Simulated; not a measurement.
# Si_O in HfO2 (P2_1/c), charge −2

Aim: the structure, spin and electronic states of Si_O in HfO2 (P2_1/c) with charge −2. The model is a cell of 96 host atoms with 1 O taken out and 1 Si put in.

Main program and level: unnamed code; plane-wave PAW DFT, r2SCAN; relaxation and single points of a defect supercell at fixed charge in a uniform background.

## Step 1: Starting point

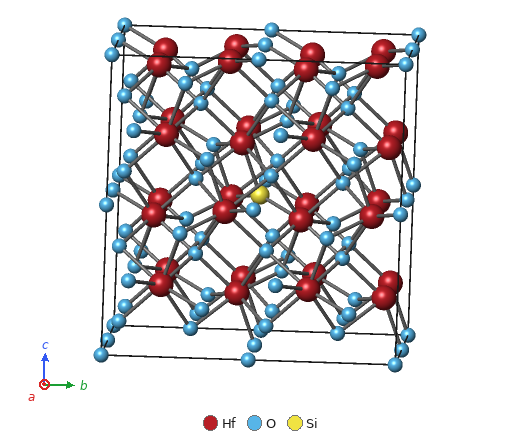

The starting structure, seen slightly off an axis (hafnium red, oxygen blue, silicon yellow). Bonds to atoms that aren't drawn are left out. Some periodic images of atoms are drawn too.

The cell holds 96 atoms: 32 Hf, 63 O and 1 Si. Its edges and angles: a = 10.229 Å, b = 10.363 Å, c = 10.593 Å, α = 90.0°, β = 99.5°, γ = 90.0°. It derives from HfO2 (space group P2_1/c). Nearest the centre at fractional (0.535, 0.583, 0.422): Si84 at 0.00 Å, Hf73 at 2.04 Å, Hf2 at 2.05 Å, Hf88 at 2.14 Å, O91 at 2.53 Å, O22 at 2.57 Å, O81 at 2.79 Å, O93 at 2.79 Å. The cell carries charge −2.

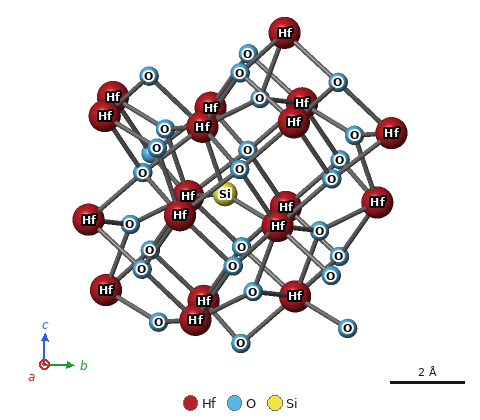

The atoms within 5 Å of the centre.

Known beforehand: the electronic dielectric constant, principal values (4.68, 5.06, 5.10), and the static one, principal values (15.30, 19.46, 21.76), computed on the host (DFPT, PBEsol, on the r2SCAN cell), and a cell off the functional's own equilibrium shifts the ionic part.

The cell's shortest repeat is 10.2 Å.

## Step 2: Relaxing the atoms, r2SCAN

Each atom starts 0.05 Å or so off its site in a random direction. Forces are taken at one point at (¼, ¼, ¼). The cell holds 2 electrons more than the neutral one, with a uniform background that keeps it neutral on the whole.

Contents of qm2.relax/input.yaml:

```yaml
crystal:
  lattice:
    - [10.22945049, 0.0, 0.00878192]
    - [0.0, 10.36262867, 0.0]
    - [-1.7504376, 0.0, 10.44767514]
  atoms:
    - { symbol: Hf, position: [0.13808867, 0.22908642, 0.35413071] }
    - { symbol: Hf, position: [0.36191133, 0.47908642, 0.39586929] }
    - { symbol: Hf, position: [0.36191133, 0.27091358, 0.14586929] }
[... 1 atom line left out ...]
    - { symbol: O, position: [0.22399849, 0.37118579, 0.48921096] }
[... 2 atom lines left out ...]
    - { symbol: O, position: [0.22399849, 0.37881421, 0.23921096] }
[... 1 atom line left out ...]
    - { symbol: O, position: [0.46502867, 0.41673768, 0.07786839] }
    - { symbol: O, position: [0.46502867, 0.33326232, 0.32786839] }
[... 3 atom lines left out ...]
    - { symbol: Hf, position: [0.36191133, 0.27091358, 0.64586929] }
[... 6 atom lines left out ...]
    - { symbol: O, position: [0.46502867, 0.41673768, 0.57786839] }
[... 2 atom lines left out ...]
    - { symbol: Hf, position: [0.13808867, 0.72908642, 0.35413071] }
    - { symbol: Hf, position: [0.36191133, 0.97908642, 0.39586929] }
    - { symbol: Hf, position: [0.36191133, 0.77091358, 0.14586929] }
    - { symbol: Hf, position: [0.13808867, 0.52091358, 0.10413071] }
    - { symbol: O, position: [0.22399849, 0.87118579, 0.48921096] }
    - { symbol: O, position: [0.27600151, 0.62118579, 0.26078904] }
    - { symbol: O, position: [0.27600151, 0.62881421, 0.01078904] }
    - { symbol: O, position: [0.22399849, 0.87881421, 0.23921096] }
[... 1 atom line left out ...]
    - { symbol: O, position: [0.46502867, 0.91673768, 0.07786839] }
    - { symbol: O, position: [0.46502867, 0.83326232, 0.32786839] }
[... 3 atom lines left out ...]
    - { symbol: Hf, position: [0.36191133, 0.77091358, 0.64586929] }
    - { symbol: Hf, position: [0.13808867, 0.52091358, 0.60413071] }
[... 1 atom line left out ...]
    - { symbol: O, position: [0.27600151, 0.62118579, 0.76078904] }
    - { symbol: O, position: [0.27600151, 0.62881421, 0.51078904] }
[... 2 atom lines left out ...]
    - { symbol: O, position: [0.46502867, 0.91673768, 0.57786839] }
[... 2 atom lines left out ...]
    - { symbol: Hf, position: [0.63808867, 0.22908642, 0.35413071] }
    - { symbol: Hf, position: [0.86191133, 0.47908642, 0.39586929] }
[... 2 atom lines left out ...]
    - { symbol: O, position: [0.72399849, 0.37118579, 0.48921096] }
[... 2 atom lines left out ...]
    - { symbol: O, position: [0.72399849, 0.37881421, 0.23921096] }
[... 6 atom lines left out ...]
    - { symbol: Hf, position: [0.86191133, 0.27091358, 0.64586929] }
    - { symbol: Hf, position: [0.63808867, 0.02091358, 0.60413071] }
[... 3 atom lines left out ...]
    - { symbol: O, position: [0.72399849, 0.37881421, 0.73921096] }
[... 1 atom line left out ...]
    - { symbol: O, position: [0.96502867, 0.41673768, 0.57786839] }
[... 2 atom lines left out ...]
    - { symbol: Hf, position: [0.63808867, 0.72908642, 0.35413071] }
[... 2 atom lines left out ...]
    - { symbol: Hf, position: [0.63808867, 0.52091358, 0.10413071] }
    - { symbol: O, position: [0.72399849, 0.87118579, 0.48921096] }
    - { symbol: O, position: [0.77600151, 0.62118579, 0.26078904] }
[... 1 atom line left out ...]
    - { symbol: O, position: [0.72399849, 0.87881421, 0.23921096] }
    - { symbol: O, position: [0.53497133, 0.66673768, 0.17213161] }
[... 2 atom lines left out ...]
    - { symbol: Si, position: [0.53497133, 0.58326232, 0.42213161] }
    - { symbol: Hf, position: [0.63808867, 0.72908642, 0.85413071] }
[... 1 atom line left out ...]
    - { symbol: Hf, position: [0.86191133, 0.77091358, 0.64586929] }
    - { symbol: Hf, position: [0.63808867, 0.52091358, 0.60413071] }
[... 1 atom line left out ...]
    - { symbol: O, position: [0.77600151, 0.62118579, 0.76078904] }
    - { symbol: O, position: [0.77600151, 0.62881421, 0.51078904] }
    - { symbol: O, position: [0.72399849, 0.87881421, 0.73921096] }
    - { symbol: O, position: [0.53497133, 0.66673768, 0.67213161] }
[... 2 atom lines left out ...]
    - { symbol: O, position: [0.53497133, 0.58326232, 0.92213161] }
  host:
    repeats: [2, 2, 2]
    atoms:
      - { symbol: Hf, position: [0.27617734, 0.45817284, 0.70826142] }
      - { symbol: Hf, position: [0.72382266, 0.95817284, 0.79173858] }
      # ... 10 more atoms of the perfect host
total_charge: -2
basis:
  ecutwfc: 500
  xc_grid: 2
hamiltonian:
  xc: r2scan
  pseudopotentials: { kind: paw, paw: { folder: soft_1 } }
kpoints:
  mp_grid: { grid: [1, 1, 1], shift: [0.25, 0.25, 0.25] }
scf:
  occupations: { method: fixed }
  max_iter: 100
output:
  forces: true
  charged_corrections:
    epsilon: [[5.04, 0.0, 0.14], [0.0, 5.06, 0.0], [0.14, 0.0, 4.74]]
    static_epsilon: [[21.35, 0.0, 1.58], [0.0, 19.46, 0.0], [1.58, 0.0, 15.71]]
    defect_position: [0.534971, 0.583262, 0.422132]
relax:
  f_tol: 0.02
  max_steps: 80
  random_displacement: { amplitude: 0.05, seed: 5695 }
checkpoint:
  write: "../qm2.relax.run"
  compress: false
  write_wavefunctions: true
  write_every: 100000
```

Started as:

```
dft run input.yaml --threads 32 --pin off --max-ram 56524MiB --backend cuda --events-out ev --progress --plain --runs-dir out --max-vram 78GiB
```

Numbers of over 12 decimals in the logs are rounded to 6 here.

The log of the run:

```text
[... repeated set-up lines and file paths are left out, and long positions are rounded to six places ...]
Engine: dft, aarch64-unknown-linux-gnu
Pseudopotentials: kind: paw
Pseudopotential: Hf, paw, valence charge 26, recommended cutoff 500 eV (meta_gga), soft_1/Hf.paw
Pseudopotential: O, paw, valence charge 6, recommended cutoff 500 eV (meta_gga), soft_1/O.paw
Pseudopotential: Si, paw, valence charge 4, recommended cutoff 500 eV (meta_gga), soft_1/Si.paw
Functional definition: r2SCAN
  parameter k0 = 0.174
  parameter k1 = 0.065
  parameter a1 = 4.9479
  exchange = r2scan_x(k0 = k0, k1 = k1, a1 = a1)
  correlation = r2scan_c
[...]
Crystal: 96 atoms, lattice volume = 1107.655 Å³
Basis set: ecut = 500 eV, 28081 PW (Γ), exchange–correlation on 150×160×160 points (8 copies of the dense FFT grid, shifted against one another)
Bands: 730, of which v1, the nominal top of the filled ones, is band 608 counted from 1 (607 counted from 0)
Symmetry: 1 space group operations
k-points: 1
Non-local potential: Hf, projectors of the file, l = 0: 3, l = 1: 2, l = 2: 2, l = 3: 3
Non-local potential: O, projectors of the file, l = 0: 2, l = 1: 2, l = 2: 1
Non-local potential: Si, projectors of the file, l = 0: 2, l = 1: 2, l = 2: 1
PAW form: soft (Blöchl's): semilocal exchange-correlation on the pseudo side does not see the compensation charge
PAW frozen core: Hf, regenerated for the run's functional (the file was generated under x = pbe(κ = 0.804, μ = 0.219515), c = pbe(β = 0.066725))
PAW frozen core: O, regenerated for the run's functional (the file was generated under x = pbe(κ = 0.804, μ = 0.219515), c = pbe(β = 0.066725))
PAW frozen core: Si, regenerated for the run's functional (the file was generated under x = pbe(κ = 0.804, μ = 0.219515), c = pbe(β = 0.066725))
PAW one-centre angular grid: Hf, 974 points (default); XC on 224 Gauss nodes
PAW one-centre angular grid: O, 302 points (default); XC on 160 Gauss nodes
PAW one-centre angular grid: Si, 302 points (default); XC on 160 Gauss nodes
Initial density: superposition of atomic densities (chi_scale 0.1, normalization cell, long waves kept (reshape's long-wave potential 0.41 eV rms))
Initial wavefunctions: pseudopotential atomic-orbital guess
[...]
Functional: x = r2scan, c = r2scan; τ floored in thin density (d = 2e-4 eV/Å³)
SCF iter   1: F=—  HF=-540108.930548 eV  |F-HF|=—  |Δ(HF+E_count)|=         —  Δρ=8.87e-2  dr2=1.22e2  dr2_τ=5.55e0  ethr=3.10e-3  ⟨swp⟩=5.0  Hψ=2148  notcnv=0  defer=118
preconditioner: auto → Resta (q_TF=auto, 2.771 Å⁻¹)  ε∞=4.7  [insulator: Δε(μ)=1.253 eV  Ē_g=19.791 eV  n_scr=414 (ndim 8)  ℏωp=37.9 eV  f_vac=0.007  ε∞_Penn≈4.7]
SCF iter   2: F=—  HF=-540092.853645 eV  |F-HF|=—  |Δ(HF+E_count)|=    1.61e1  Δρ=4.48e-2  dr2=2.83e1  dr2_τ=1.53e0  ethr=3.10e-3  ⟨swp⟩=4.0  Hψ=1434  notcnv=0  defer=116
[...]
SCF iter  11: F=-540089.840738 eV  HF=-540089.840743 eV  |F-HF|=4.51e-6  |Δ(HF+E_count)|=   1.44e-5  Δρ=1.88e-5  dr2=4.62e-6  dr2_τ=4.45e-7  ethr=8.22e-10  ⟨swp⟩=3.0  Hψ=3157  notcnv=0
SCF 1 converged in 11 iterations: F = -540089.840738 eV  dr2 = 4.62e-6
  greatest PAW one-centre occupation: 0.999 electrons in one spin orbital (limit 2), on the Hf atom at site 26 (counted from 0), in its partial waves of l = 3
relax step   1: F+E_penalty+E_count = -540089.84073811 eV  Δ(F+E_penalty+E_count) = +0.000e0 eV  max|allowed force component| = 6.561e0 eV/Å  Δτ_max = 0.0000 Å  (11 SCF iters, dr2 threshold 1.00e-5 eV, accepted)
[... the SCF cycles and remarks between the steps are left out from here to the last step ...]
relax step   2: F+E_penalty+E_count = -540095.33729788 eV  Δ(F+E_penalty+E_count) = -5.497e0 eV  max|allowed force component| = 2.032e0 eV/Å  Δτ_max = 0.1948 Å  (7 SCF iters, dr2 threshold 1.00e-4 eV, accepted)
relax step   3: F+E_penalty+E_count = -540097.07396111 eV  Δ(F+E_penalty+E_count) = -1.737e0 eV  max|allowed force component| = 1.104e0 eV/Å  Δτ_max = 0.1964 Å  (7 SCF iters, dr2 threshold 1.00e-4 eV, accepted)
relax step   4: F+E_penalty+E_count = -540097.64736618 eV  Δ(F+E_penalty+E_count) = -5.734e-1 eV  max|allowed force component| = 7.477e-1 eV/Å  Δτ_max = 0.1927 Å  (6 SCF iters, dr2 threshold 1.00e-4 eV, accepted)
relax step   5: F+E_penalty+E_count = -540098.06139318 eV  Δ(F+E_penalty+E_count) = -4.140e-1 eV  max|allowed force component| = 8.019e-1 eV/Å  Δτ_max = 0.2000 Å  (6 SCF iters, dr2 threshold 1.00e-4 eV, accepted)
relax step   6: F+E_penalty+E_count = -540098.41418367 eV  Δ(F+E_penalty+E_count) = -3.528e-1 eV  max|allowed force component| = 4.344e-1 eV/Å  Δτ_max = 0.1951 Å  (6 SCF iters, dr2 threshold 1.00e-4 eV, accepted)
relax step   7: F+E_penalty+E_count = -540098.62433178 eV  Δ(F+E_penalty+E_count) = -2.101e-1 eV  max|allowed force component| = 2.618e-1 eV/Å  Δτ_max = 0.2000 Å  (7 SCF iters, dr2 threshold 5.54e-5 eV, accepted)
relax step   8: F+E_penalty+E_count = -540098.56202188 eV  Δ(F+E_penalty+E_count) = +6.231e-2 eV  max|allowed force component| = 1.156e0 eV/Å  Δτ_max = 0.1577 Å  (7 SCF iters, dr2 threshold 2.01e-5 eV, rejected (line search))
relax step   9: F+E_penalty+E_count = -540098.66982124 eV  Δ(F+E_penalty+E_count) = -4.549e-2 eV  max|allowed force component| = 1.960e-1 eV/Å  Δτ_max = 0.0761 Å  (10 SCF iters, accepted)
relax step  10: F+E_penalty+E_count = -540098.69404155 eV  Δ(F+E_penalty+E_count) = -2.422e-2 eV  max|allowed force component| = 2.507e-1 eV/Å  Δτ_max = 0.0672 Å  (6 SCF iters, dr2 threshold 1.40e-5 eV, accepted)
relax step  11: F+E_penalty+E_count = -540098.71017219 eV  Δ(F+E_penalty+E_count) = -1.613e-2 eV  max|allowed force component| = 1.369e-1 eV/Å  Δτ_max = 0.0620 Å  (6 SCF iters, dr2 threshold 3.52e-5 eV, accepted)
relax step  12: F+E_penalty+E_count = -540098.71756136 eV  Δ(F+E_penalty+E_count) = -7.389e-3 eV  max|allowed force component| = 6.117e-2 eV/Å  Δτ_max = 0.0292 Å  (6 SCF iters, dr2 threshold 5.58e-6 eV, accepted)
relax step  13: F+E_penalty+E_count = -540098.71939787 eV  Δ(F+E_penalty+E_count) = -1.837e-3 eV  max|allowed force component| = 3.579e-2 eV/Å  Δτ_max = 0.0155 Å  (6 SCF iters, dr2 threshold 7.48e-7 eV, accepted)
relax step  14: F+E_penalty+E_count = -540098.71977854 eV  Δ(F+E_penalty+E_count) = -3.807e-4 eV  max|allowed force component| = 3.026e-2 eV/Å  Δτ_max = 0.0081 Å  (7 SCF iters, accepted)
[...]
relax step  15: F+E_penalty+E_count = -540098.72005029 eV  Δ(F+E_penalty+E_count) = -2.718e-4 eV  max|allowed force component| = 9.096e-3 eV/Å  Δτ_max = 0.0025 Å  (6 SCF iters, accepted)
[...]
SCF converged after 2 iterations
[...]
- { symbol: Hf, position: [0.363071, 0.769002, 0.645360] }
    - { symbol: Hf, position: [0.134836, 0.520536, 0.605462] }
    - { symbol: O, position: [0.226330, 0.870550, 0.989499] }
    - { symbol: O, position: [0.277088, 0.621238, 0.761153] }
    - { symbol: O, position: [0.274425, 0.627404, 0.510412] }
    - { symbol: O, position: [0.225708, 0.878725, 0.739523] }
    - { symbol: O, position: [0.037625, 0.670556, 0.673137] }
    - { symbol: O, position: [0.464777, 0.917580, 0.579317] }
    - { symbol: O, position: [0.464382, 0.830796, 0.830869] }
    - { symbol: O, position: [0.035654, 0.583109, 0.919912] }
    - { symbol: Hf, position: [0.623942, 0.243420, 0.355903] }
    - { symbol: Hf, position: [0.853554, 0.481746, 0.397973] }
    - { symbol: Hf, position: [0.863845, 0.272475, 0.147362] }
    - { symbol: Hf, position: [0.637066, 0.028322, 0.106557] }
    - { symbol: O, position: [0.737743, 0.356852, 0.503534] }
    - { symbol: O, position: [0.771686, 0.127251, 0.263706] }
    - { symbol: O, position: [0.775847, 0.130075, 0.012114] }
    - { symbol: O, position: [0.733562, 0.376354, 0.237389] }
    - { symbol: O, position: [0.535100, 0.179648, 0.169521] }
    - { symbol: O, position: [0.963603, 0.420771, 0.078902] }
    - { symbol: O, position: [0.966449, 0.333095, 0.331362] }
    - { symbol: O, position: [0.541307, 0.075701, 0.418950] }
    - { symbol: Hf, position: [0.638964, 0.232116, 0.855197] }
    - { symbol: Hf, position: [0.859053, 0.480608, 0.896966] }
    - { symbol: Hf, position: [0.865508, 0.267765, 0.650331] }
    - { symbol: Hf, position: [0.639163, 0.021471, 0.604149] }
    - { symbol: O, position: [0.722926, 0.371828, 0.990566] }
    - { symbol: O, position: [0.776066, 0.121666, 0.763518] }
    - { symbol: O, position: [0.779681, 0.124068, 0.516569] }
    - { symbol: O, position: [0.723748, 0.378781, 0.742455] }
    - { symbol: O, position: [0.536897, 0.170661, 0.668775] }
    - { symbol: O, position: [0.964765, 0.420480, 0.583925] }
    - { symbol: O, position: [0.965306, 0.332008, 0.832630] }
    - { symbol: O, position: [0.536666, 0.082607, 0.920431] }
    - { symbol: Hf, position: [0.652169, 0.740869, 0.347921] }
    - { symbol: Hf, position: [0.860609, 0.986946, 0.396986] }
    - { symbol: Hf, position: [0.860023, 0.772663, 0.142595] }
    - { symbol: Hf, position: [0.633203, 0.523842, 0.112513] }
    - { symbol: O, position: [0.727592, 0.873716, 0.491862] }
    - { symbol: O, position: [0.793108, 0.630260, 0.257312] }
    - { symbol: O, position: [0.776178, 0.629580, 0.008720] }
    - { symbol: O, position: [0.728555, 0.889073, 0.237430] }
    - { symbol: O, position: [0.551948, 0.699912, 0.142030] }
    - { symbol: O, position: [0.964701, 0.919928, 0.077686] }
    - { symbol: O, position: [0.964636, 0.838022, 0.327590] }
    - { symbol: Si, position: [0.562761, 0.520562, 0.351866] }
    - { symbol: Hf, position: [0.638353, 0.726652, 0.856275] }
    - { symbol: Hf, position: [0.861083, 0.979671, 0.896958] }
    - { symbol: Hf, position: [0.862615, 0.772775, 0.647862] }
    - { symbol: Hf, position: [0.635495, 0.516654, 0.601411] }
    - { symbol: O, position: [0.722460, 0.873040, 0.988891] }
    - { symbol: O, position: [0.777590, 0.622649, 0.762271] }
    - { symbol: O, position: [0.783600, 0.634430, 0.516059] }
    - { symbol: O, position: [0.724176, 0.879820, 0.740758] }
    - { symbol: O, position: [0.537070, 0.669070, 0.667882] }
    - { symbol: O, position: [0.967785, 0.917854, 0.579652] }
    - { symbol: O, position: [0.966541, 0.834010, 0.831204] }
    - { symbol: O, position: [0.535951, 0.576868, 0.917368] }
```

Elapsed: 18 s, on 1 × NVIDIA GB200 with 32 threads of Arm Neoverse V2, shared host; peak memory 2.7 GiB.

[end of part 1 of 2]

[Logs are printed without paths, hosts, clocks, repeated set-up lines and the standing remarks that a program may print on its own settings, such as how far it seeks lower states.]

[Hosts, paths, dates, database ids (printed as entryN), source tags and the programs' standing remarks are cut or masked in the printed files.]

[A defect's name tells the site on which it was built; relaxed atoms can leave that site.]

[For some hosts the program warned that the k-mesh of the response run may be too coarse for force constants and the static dielectric constant; such warnings are not shown here.]
